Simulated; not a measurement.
## Zr (P6_3/mmc, 2 atoms in the cell): energy less the reference against volume, fitted and tested on a withheld row

System: Zr (P6_3/mmc, 2 atoms in the cell), 2 Zr in the cell. From the study “Phonons of Zr (P6_3/mmc, 2 atoms in the cell) against volume”.

Method: DFT LDA, scalar-relativistic, plane waves, PAW; PAW set soft_1. Settings shared by all rows: cutoff 420 eV, 15×15×8 k-mesh. The PAW files were made for PBE; the program adapts parts of them to the functional of the run, but their partial waves stay those of PBE, an approximation that was not tested in this session. Only the zone centre was solved, so an instability at another wavevector cannot show here.

Each row is one cell with its response, relaxed at fixed volume as far as symmetry leaves anything free; energies are extrapolated to zero smearing, and E0 is that at rest; shape and atoms are relaxed in each cell where symmetry leaves them free; all runs use 15×15×8 k points and Methfessel-Paxton smearing of 0.2 eV.

Results; the value marked ? is withheld:

| volume (Å³/atom) | energy less the reference (meV/atom) |
| --- | --- |
| 19.603 | ? |
| 20.039 | 48.86 |
| 20.474 | 26.73 |
| 20.91 | 11.56 |
| 21.346 | 2.82 |
| 21.563 | 0.70 |
| 21.781 | 0.00 |
| 22.217 | 2.67 |
| 22.652 | 10.46 |
| 23.088 | 22.98 |

**Question.** What energy less the reference should the row at volume = 19.603 Å³/atom hold? Fit a suitable law to the other rows.

**Law.** Energy against volume follows the Birch–Murnaghan form, which is a polynomial in the Eulerian strain: third order, a cubic in t = (V/21.563)^(−2/3) − 1. In symbols, E = c0 + c1 t + c2 t² + c3 t³, with energy less the reference in meV/atom.

**Fit.** Least squares on 9 rows gives c0 = 0.68881, c1 = 207.63, c2 = 15501.9 and c3 = -8890.88.

| volume (Å³/atom) | t | computed | fit | computed − fit |
| --- | --- | --- | --- | --- |
| 20.039 | 0.050079 | 48.86 | 48.848 | 0.012 |
| 20.474 | 0.035152 | 26.73 | 26.757 | -0.027 |
| 20.91 | 0.020713 | 11.56 | 11.561 | -0.001 |
| 21.346 | 0.0067658 | 2.82 | 2.800 | 0.020 |
| 21.563 | 0 | 0.70 | 0.689 | 0.011 |
| 21.781 | -0.0066837 | 0.00 | -0.004 | 0.004 |
| 22.217 | -0.019722 | 2.67 | 2.692 | -0.022 |
| 22.652 | -0.032313 | 10.46 | 10.465 | -0.005 |
| 23.088 | -0.044534 | 22.98 | 22.972 | 0.008 |

The slope vanishes at t = -0.006659, so the minimum lies at V = 21.563 × (1 + t)^(−3/2) = 21.78 Å³/atom. There B = V d²E/dV² = (4/9)(1 + t)² (d²E/dt²) / V = 101 GPa.

**Prediction.** At volume = 19.603 Å³/atom, t = 0.065592, so the law predicts 78.493 meV/atom. The computed value is 78.55 meV/atom, 0.057 above the prediction. The row lies beyond the fitted rows, so this is an extrapolation. The miss is 3.8 times the rms residual of the fit, 0.015.

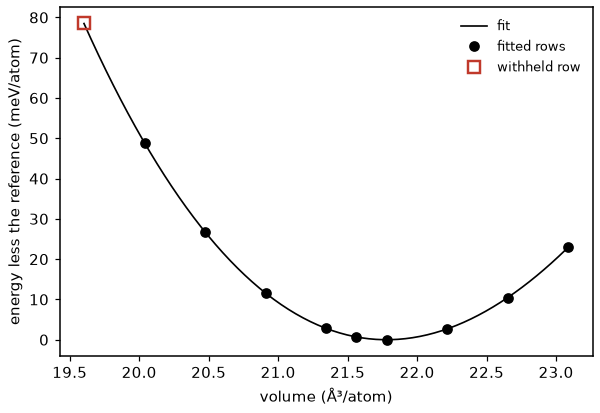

The rows, the fitted law and the withheld row.

Wall times in the study that this comes from, which may hold more runs than are used here (LDA, Zr, 2 atoms, k-mesh 15×15×8, cutoff 420 eV), all on 4 threads of AMD EPYC 7B13 (Zen 3), shared host:

| run | runs | wall time |
| --- | --- | --- |
| cell relaxation | 11 | 3.5 to 6.4 s each |
| DFPT phonons | 10 | 12 to 13 s each |

[Hosts, paths, dates, database ids (printed as entryN), source tags and the programs' standing remarks are cut or masked in the printed files.]
